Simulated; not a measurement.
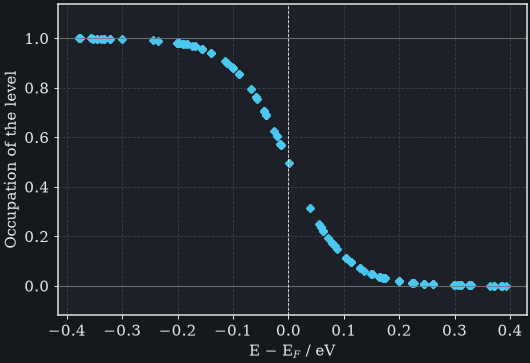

Occupations of the one-electron levels of the k mesh against their energy, from a run on LaNiC₂, space group Amm2 (No. 38), 8 atoms in the cell, with the program.

Question: Name the smearing function and its width.

Answer: Fermi-Dirac smearing with a width of 0.05 eV. The occupations stay between 0 and 1 and have long exponential tails; the slope at the Fermi level is 1/(4 × width).

The run behind this (8 atoms in its input) took 2 min on one thread of Intel Xeon Platinum 8488C (Sapphire Rapids). The host was shared, so the time is rough. The program was a development build.
